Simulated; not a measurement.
# SrO (Fm-3m): P_Sr, q = 0, part 2 of 2

Aim: the structure, spin and electronic states of P_Sr in SrO (Fm-3m) with charge 0. The model is a cell of 54 host atoms with 1 Sr taken out and 1 P put in.

Plane-wave PAW DFT, r2SCAN; relaxation and single points of a defect supercell.

So far: Starting point; Relaxing the atoms, r2SCAN.

## Step 2: Relaxing the atoms, r2SCAN (continued)

Level of this step: plane-wave PAW DFT, r2SCAN; relaxation of all atoms of a defect supercell; PAW set soft_1.

Relaxation path:

```csv
step,energy less that of the first step (eV),largest force component (eV/Å)
1,0.0000,0.7230
2,0.0661,1.0549
3,-0.6727,0.7359
4,-1.0186,0.8311
5,-1.4452,1.2061
6,-2.1866,1.2497
7,-2.7960,1.7014
8,-3.2346,1.0441
9,-3.3075,0.6270
10,-3.3380,0.0994
11,-3.3395,0.1073
12,-3.3340,0.2001
13,-3.3417,0.0164
```

Relaxation steps 2, 12 were tried and not accepted.

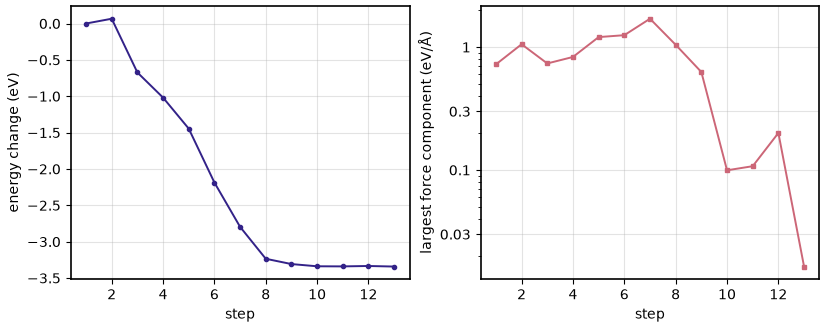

Energy and largest force along the relaxation.

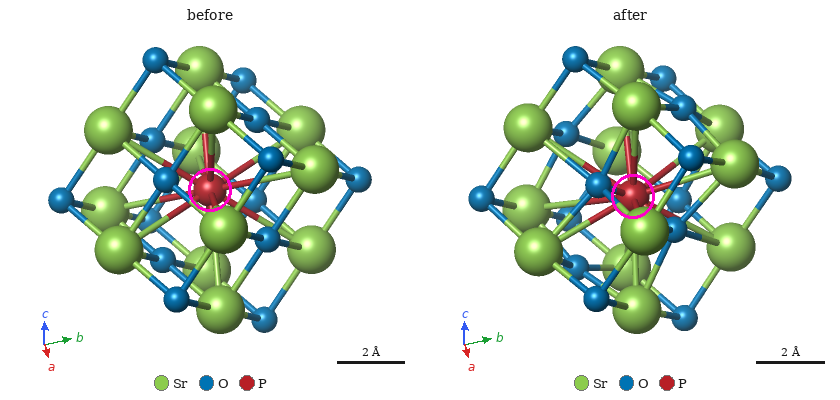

Before and after: the atoms that start within 5 Å of the centre. P27, which moves most, is ringed if it is among them.

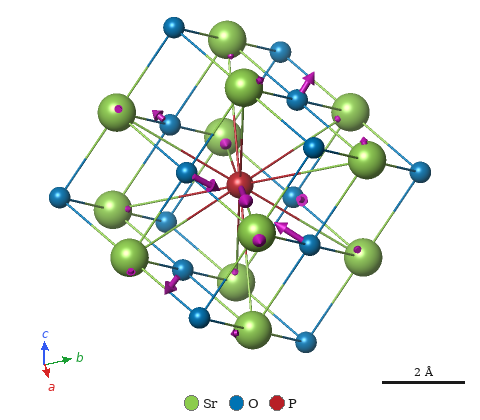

Displacements in the relaxation from the typed sites near the centre, exaggerated, the mean shift taken out; the longest in the cell stands for 0.74 Å.

The atoms that moved most (Å, from the sites as typed, ahead of the random displacement, the mean shift of all atoms taken out):

```csv
atom,dx,dy,dz,length
P27,0.005,0.527,0.524,0.743
O52,-0.003,0.264,-0.399,0.478
O48,-0.004,-0.396,0.263,0.476
O36,0.344,-0.044,-0.044,0.350
O46,-0.341,-0.039,-0.039,0.345
Sr45,-0.001,0.185,0.186,0.262
O30,0.000,0.028,-0.231,0.232
O34,0.000,-0.230,0.028,0.232
```

The largest force component ends at 0.0164 eV/Å, within the tolerance of 0.02 eV/Å. The energy fell by 3.34 eV, counted from the randomly displaced start.

Neighbours of P27 at the end:

```csv
atom,distance (Å)
O52,1.677
O48,1.678
O36,3.028
O46,3.033
Sr45,3.168
Sr29,3.348
Sr33,3.350
Sr39,3.358
Sr43,3.359
O30,3.372
O34,3.374
```

Among the atoms that came to bonding distance: O48–P27 1.68 Å (from 2.58); O52–P27 1.68 Å (from 2.58).

## Step 3: Single point on the relaxed structure

Defect states can disperse in a cell of this size, so the energy is taken again at a 2×2×2 shifted mesh, on the relaxed structure. This run also reports how far each state near the gap is spread, and the spin density at the nuclei.

The sampling is now a 2×2×2 shifted mesh.

q0_M1.point/input.yaml

```yaml
crystal:
  checkpoint: "../q0_M1.relax.run"
  host: checkpoint
basis:
  ecutwfc: 500
  xc_grid: 2
hamiltonian:
  xc: r2scan
  pseudopotentials: { kind: paw, paw: { folder: soft_1 } }
kpoints:
  mp_grid: { grid: [2, 2, 2], shift: [0.5, 0.5, 0.5] }
magnetization:
  spin_polarized: true
  initial_magnetization: 1
  spin_locking: { lock_magnetization: hard }
scf:
  occupations: { method: fermi_dirac, width: 0.01 }
  max_iter: 80
output:
  forces: true
  eigenvalues: true
  charged_corrections:
    epsilon: 3.86
    static_epsilon: 21.43
    defect_position: [0.5, 0.5, 0.5]
  eigenstates: { localisation: true }
  populations: true
  efg: {}
checkpoint:
  read: "../q0_M1.relax.run"
  write: "../q0_M1.point.run"
  compress: false
  write_wavefunctions: false
  write_every: 100000
```

Run with:

```bash
dft run input.yaml --threads 4 --pin off --max-ram 15073MiB --backend cpu --events-out ev --progress --plain --runs-dir out
```

Numbers of over 12 decimals in the logs are rounded to 6 here.

What it wrote:

```text
[...]
crystal.checkpoint: the structure is that of <dir>, a `relax` run, at its step 13: its result, under r2scan at a charge of 0 e; 54 atoms read, 0 with a starting moment; crystal.structure_sha256 for this input is
Sr: output.efg is read without spin–orbit coupling, which moves field gradients at and beside such atoms by some per cent and up to a factor of two; PAW files take it under magnetization.noncollinear and magnetization.spin_orbit
[...]
Crystal: 54 atoms, lattice volume = 927.516 Å³
Basis set: ecut = 500 eV, 23505 PW (Γ), exchange–correlation on 160×160×160 points (8 copies of the dense FFT grid, shifted against one another)
Bands: 268, of which v1, the nominal top of the filled ones, is band 214 counted from 1 (213 counted from 0)
Symmetry: 1 space group operations
[...]
k-points: 4 of 8 (time reversal used)
[...]
Stability of the state it starts from, as read at its close in the collinear treatment: not read, because the mixer in use, unlike msr1, does not test its closes by its own steps (another_mixer); its run was given moments
Starting moments: Σ|m| = 1 μB on 54 of 54 sites; this step starts from the density that it was given
[...]
SCF iter   8: F=-108629.652189 eV  HF=-108629.652189 eV  |F-HF|=6.61e-9  |Δ(HF+E_count)|=   3.36e-9  Δρ=8.06e-7 (↑8.06e-7 ↓7.99e-7)  dr2=1.70e-8  dr2_τ=2.59e-10  dr2_m=3.20e-10  M=1.000 μB ∫|m|=1.186 μB  ethr=1.51e-11  ⟨swp⟩=4.8  Hψ=6205  notcnv=0
SCF 1 converged in 8 iterations: F = -108629.652189 eV  dr2 = 1.70e-8
[...]
this state was not tested for a lower state beside it, because the mixer in use, unlike msr1, does not test its closes by its own steps (another_mixer; see scf.mixing.algorithm and scf.lower_state_search)
SCF converged after 8 iterations
Magnetization: 1.0000 μB (214.0000 up, 213.0000 down)
Absolute magnetization: 1.1872 μB (∫|ρ↑−ρ↓|, with the PAW one-centre terms)
[...]
Per-site moments (μB) at R_I (Å): [(3.871984583681725e-6, 1.059247), (0.00201983, 1.020249), (2.1280056745708094e-5, 1.061785), [... 51 left out ...]
Free energy (F): -108629.652189 eV
[...]
Internal energy: -108629.652189 eV  (E = F + TS)
E sigma→0 (E₀):  -108629.652189 eV
Fermi energy:    10.435195 (↑ 10.610315, ↓ 9.513272) eV
[...]
--- Forces (eV/Å), atoms counted from 1 ---
  atom   1  Sr    -0.00206501     0.00107584     0.00117230
  atom   2  O      0.00473821     0.00757697     0.00731459
  [... 6 atoms left out ...]
  atom   9  Sr     0.00026717    -0.00410004    -0.00335529
  [... 1 atom left out ...]
  atom  11  Sr    -0.00347669     0.00085995    -0.00233867
  [... 9 atoms left out ...]
  atom  21  Sr    -0.00022492     0.00152821    -0.00171186
  [... 5 atoms left out ...]
  atom  27  P     -0.00792240    -0.02353656    -0.02147508
  [... 2 atoms left out ...]
  atom  30  O     -0.00036238    -0.00274397    -0.00879174
  [... 3 atoms left out ...]
  atom  34  O      0.00009181    -0.00856337    -0.00275410
  [... 1 atom left out ...]
  atom  36  O      0.02052189     0.01383785     0.01304264
  [... 9 atoms left out ...]
  atom  46  O     -0.01829618     0.00387709     0.00366653
  [... 1 atom left out ...]
  atom  48  O      0.00453841     0.02730874     0.02031126
  [... 3 atoms left out ...]
  atom  52  O      0.00347107     0.02066554     0.02628884
  [... 2 atoms left out ...]
  max |Σ_I F_I| component: 9.38e-3 eV/Å
--- PAW observables at the nuclei: V_zz in 10²¹ V/m², potentials from the cell's mean, atoms counted from 1 ---
  [... 16 lines on atoms farther from the defect left out ...]
  atom   9  Sr V_zz =    +4.233286   η = 0.5298   by run symmetry: allowed
            electrostatic potential = -5510.976935 V   contact ρ = 414135.717437 e/Å³   contact ρ_s (e/Å³): all electrons +0.004807, valence +0.004573
  [... 2 lines on atoms farther from the defect left out ...]
  atom  11  Sr V_zz =    -3.344714   η = 0.7527   by run symmetry: allowed
[...]
atom  21  Sr V_zz =    -3.256297   η = 0.7894   by run symmetry: allowed
[...]
atom  27  P  V_zz =   +10.307370   η = 0.8388   by run symmetry: allowed
[...]
atom  30  O  V_zz =    -0.674885   η = 0.8710   by run symmetry: allowed
[...]
atom  34  O  V_zz =    -0.669923   η = 0.8825   by run symmetry: allowed
[...]
atom  36  O  V_zz =    -1.873947   η = 0.0833   by run symmetry: allowed
[...]
atom  46  O  V_zz =    -1.832130   η = 0.0865   by run symmetry: allowed
[...]
atom  48  O  V_zz =    +8.466089   η = 0.0661   by run symmetry: allowed
[...]
atom  52  O  V_zz =    +8.472325   η = 0.0658   by run symmetry: allowed
[...]
--- Band table (eV; the first three rows and the last of 8) ---
[...]
[... further k-points left out ...]
--- Löwdin populations: 54 sites ---
  site symbol       q [e]    m [muB]
     0     Sr      8.3314     0.0000
     1      O      7.3821     0.0017
  [... 6 atoms left out ...]
     8     Sr      8.3257    -0.0004
  [... 1 atom left out ...]
    10     Sr      8.3302    -0.0000
  [... 9 atoms left out ...]
    20     Sr      8.3303     0.0000
  [... 5 atoms left out ...]
    26      P      4.3817     0.6650
  [... 2 atoms left out ...]
    29      O      7.3748    -0.0019
  [... 3 atoms left out ...]
    33      O      7.3748    -0.0019
  [... 1 atom left out ...]
    35      O      7.3564     0.0709
  [... 9 atoms left out ...]
    45      O      7.3567     0.0702
  [... 1 atom left out ...]
    47      O      6.9930     0.0878
  [... 3 atoms left out ...]
    51      O      6.9929     0.0877
  [... 2 atoms left out ...]
  spilling = 0.018132 (of n_electrons = 427.000000)
```

Wall time 4.8 min (4 threads of Arm Neoverse V1, shared host); peak memory 6.4 GiB; 18 min of CPU time.

Under r2SCAN at a 2×2×2 shifted mesh the largest force component on this structure is 0.03 eV/Å.

From eigenstates.tsv, first k-point; energies on the run's zero. The participation number counts the atoms that a state is spread over, of 54; bands count from 0.

```csv
spin,band,energy (eV),occupation,participation,largest share on,share
down,207,7.270,1.00,10.8,O34,0.19
down,208,7.280,1.00,12.6,O30,0.14
down,209,7.302,1.00,7.4,O46,0.26
down,210,7.376,1.00,11.7,O36,0.19
down,211,7.428,1.00,11.2,O30,0.15
down,212,7.892,1.00,5.6,O36,0.28
down,213,11.123,0.00,4.2,P27,0.45
down,214,11.698,0.00,45.8,Sr49,0.04
down,215,11.753,0.00,44.6,Sr1,0.04
down,216,11.762,0.00,46.0,Sr35,0.04
down,217,12.074,0.00,44.6,Sr49,0.04
up,208,7.247,1.00,19.7,O28,0.08
up,209,7.270,1.00,9.5,O30,0.21
up,210,7.353,1.00,14.3,O36,0.15
up,211,7.361,1.00,13.4,O30,0.14
up,212,7.654,1.00,5.9,O36,0.28
up,213,9.727,1.00,3.7,P27,0.47
up,214,11.681,0.00,44.9,Sr49,0.05
up,215,11.729,0.00,44.7,Sr1,0.04
up,216,11.757,0.00,46.2,Sr35,0.04
up,217,12.030,0.00,42.3,P27,0.06
up,218,12.253,0.00,47.6,Sr49,0.03
```

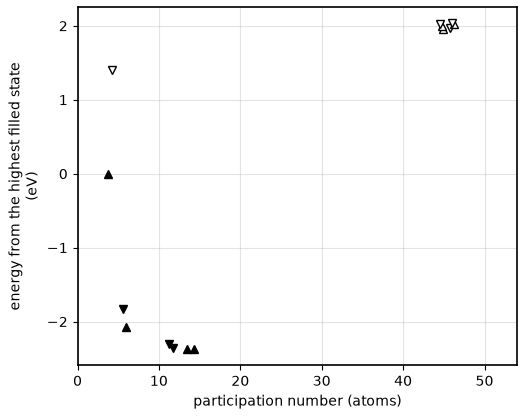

States next to the filling edge at the first k-point: energy against spread. Filled marks are occupied, open marks empty; triangles up and down are the spins.

Under r2SCAN at the first k-point of a 2×2×2 shifted mesh, the highest filled state is spin up, spread over 4 of 54 atoms, and the lowest empty one, 1.40 eV above it, is spin down, spread over 4 of 54 atoms.

Valence electrons by atom (Löwdin), nearest atoms first, with the excess over far atoms of the same element, which can also hold differences between inequivalent host sites (the log counts sites from 0):

```csv
atom,distance from the centre (Å),electrons,excess
P27,0.75,4.382,-
O48,2.20,6.993,-0.381
O52,2.20,6.993,-0.381
O30,2.81,7.375,0.000
O34,2.81,7.375,0.001
O36,2.92,7.356,-0.018
O46,2.92,7.357,-0.018
Sr9,3.45,8.326,-0.004
```

The largest moments in the atoms' spheres: P27 0.14, O36 0.08, O46 0.08, O48 0.08, O52 0.08, O30 0.00 μB.

Isotropic hyperfine couplings from the contact spin densities (Fermi contact term with core polarisation, no dipolar part), the largest:

```csv
atom,isotope,distance from the centre (Å),contact spin density (e/Å³),A (MHz)
P27,31P,0.75,1.40,376.5
O36,17O,2.92,0.425,-38.2
O46,17O,2.92,0.423,-38.0
O48,17O,2.20,0.231,-20.7
O52,17O,2.20,0.230,-20.7
Sr17,87Sr,5.24,0.210,-6.1
Sr37,87Sr,5.25,0.209,-6.0
Sr29,87Sr,3.65,-0.0863,2.5
Sr33,87Sr,3.65,-0.0860,2.5
Sr39,87Sr,3.66,-0.0838,2.4
```

From the caveats of place-levels on the r2SCAN run of this state at a 2×2×2 shifted mesh, each cut to its opening words:

- charge 0 (1 μB): its alignment with the host at atomic sites is doubtful: the cell is too small to show whether the defect's potential has decayed: take a larger one
- charge 0 (1 μB): flagged: stability check not made

## Step 4: What came out

```yaml
charge: 0
total_moment: 1.00 μB, locked in the input
energy_gained_in_the_first_finished_relaxation_of_this_state_as_set_up: 3.34 eV, from the randomly displaced start
largest_displacement_from_the_ideal_sites: 0.74 Å
neighbours_of_p27: O 1.68, O 1.68, O 3.03, O 3.03, Sr 3.17, Sr 3.35, Sr 3.35, Sr 3.36, Sr 3.36, O 3.37, O 3.37 Å
move_of_p27_off_its_site: 0.74 Å
highest_filled_state_at_the_first_k_point: spin up, spread over 4 of 54 atoms
lowest_empty_state_at_the_first_k_point: 1.40 eV above it, spin down, spread over 4 of 54 atoms
largest_contact_hyperfine_coupling: 377 MHz (31P, P27)
```

In words: At charge 0 the cell relaxes by 3.34 eV from its start (a figure that depends in part on that start) in its first finished relaxation; after the last one (r2SCAN) atoms stand up to 0.74 Å from the ideal sites; at the first k-point the highest filled state is spread over 4 of 54 atoms and the lowest empty one lies 1.40 eV above it. place-levels (r2SCAN) holds charge 0 at 1 μB, and puts (+1/0) at 3.57 eV (no change of the lowest state) and (0/−1) at 3.12 eV (no change of the lowest state) above the valence top, with a gap of 3.80 eV. The energy fell by 3.342 eV from the randomly displaced start; against the sites as typed, P27 ends farthest off, by 0.74 Å, once the mean shift is taken out. P27 ends 0.75 Å from where it was put, so the defect's name tells the start alone. Limits: r2SCAN makes the gap too small and tends to spread out bound carriers.

[Logs are printed without paths, hosts, clocks, repeated set-up lines and the standing remarks that a program may print on its own settings, such as how far it seeks lower states.]

[Hosts, paths, dates, database ids (printed as entryN), source tags and the programs' standing remarks are cut or masked in the printed files.]

[A defect's name tells the site on which it was built; relaxed atoms can leave that site.]

[For some hosts the program warned that the k-mesh of the response run may be too coarse for force constants and the static dielectric constant; such warnings are not shown here.]
